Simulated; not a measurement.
The system is EuCd, space group Pm-3m.

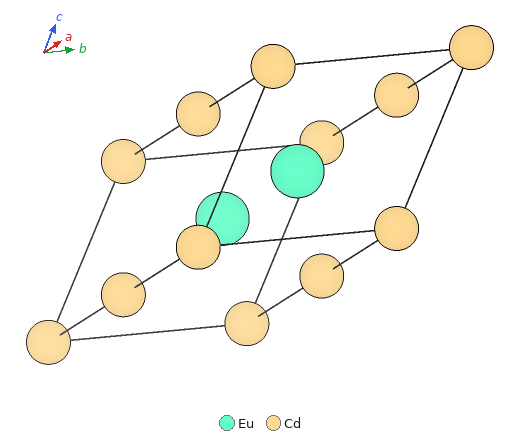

The structure (europium green, cadmium orange). Some periodic images of atoms are drawn too.

The structure is cubic, space group Pm-3m (No. 221). Conventional cell: a = 3.917 Å, b = 3.917 Å, c = 3.917 Å, α = 90.00°, β = 90.00°, γ = 90.00°. Nearest to Eu lie 8 Cd at 3.39 Å. Cd has 8 Eu at 3.39 Å nearest. Farther neighbours are not listed.

```cif
data_structure
_symmetry_space_group_name_H-M 'P 1'
_symmetry_Int_Tables_number 1
_cell_length_a 7.8337
_cell_length_b 5.5393
_cell_length_c 5.5393
_cell_angle_alpha 60.000
_cell_angle_beta 45.000
_cell_angle_gamma 45.000
_cell_volume 120.18
loop_
_atom_site_label
_atom_site_type_symbol
_atom_site_fract_x
_atom_site_fract_y
_atom_site_fract_z
_atom_site_occupancy
Eu1 Eu 0.75000 0.50000 0.50000 1
Eu2 Eu 0.25000 0.50000 0.50000 1
Cd3 Cd 0.00000 0.00000 0.00000 1
Cd4 Cd 0.50000 0.00000 0.00000 1
```

Level of theory: LDA with U = 3.6 eV on Eu f; plane-wave spin-polarised DFT, collinear, default PAW files, self-consistent single point. Run with cutoff 420 eV, 5×10×10 k-mesh, Fermi-Dirac occupations, smearing width 0.1 eV, search for lower states off, initial order antiferro q=(1/2,1/2,1/2) +-, supercell matrix ([2, 0, 0], [1, 1, 0], [1, 0, 1]), start orbitals atoms, starting moments 7 -7 0 0 μB. Functional: LDA with U = 3.6 eV on Eu f. The cell is a computed entry of a database, at its computed volume; whether it is the phase that this substance takes at low temperature was not checked, so the results belong to this structure alone. The program's own search for lower states was off in the run that this rests on. The 4f shell is half filled, so it carries no orbital moment to first order.

Predict the site moment.

By Hund's rule a half-filled 4f shell holds seven parallel spins, so Eu carries about 7 μB. Opposed moments of equal size cancel, so the cell has no net moment. Symmetry leaves 2 kinds of site among the 4 atoms, and equivalent atoms carry values of equal size. Of the site moment by atom, the largest in size is 6.92 μB, on Eu1.

Site moment by atom:

| atom | site moment (μB) |
| --- | --- |
| Eu1 | 6.92 |
| Eu2 | -6.92 |
| Cd3 | 0.00 |
| Cd4 | 0.00 |

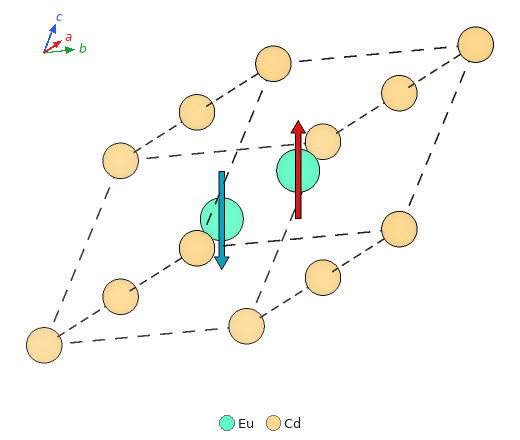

Site moment as arrows, the longest 6.92 μB. Up and down stand for the sign. Arrows give size and sign along the axis of quantisation, drawn up and down the page. The two directions have two colours.

Cost of the run (SCF, LDA+U, spin-polarised, EuCd, 4 atoms, k-mesh 5×10×10, cutoff 420 eV): 7.7 s of wall time on 2 threads of Arm Neoverse V2, shared host.

[Logs and program files are shortened in this print: banners, set-up blocks, solver, clock and traceback lines can be left out without a mark of their own.]

[Logs are printed without paths, hosts, clocks, repeated set-up lines and the standing remarks that a program may print on its own settings, such as how far it seeks lower states.]

[Hosts, paths, dates, database ids (printed as entryN), source tags and the programs' standing remarks are cut or masked in the printed files.]

[Where a cell is said to come from a database of computed structures, the database is the Materials Project.]
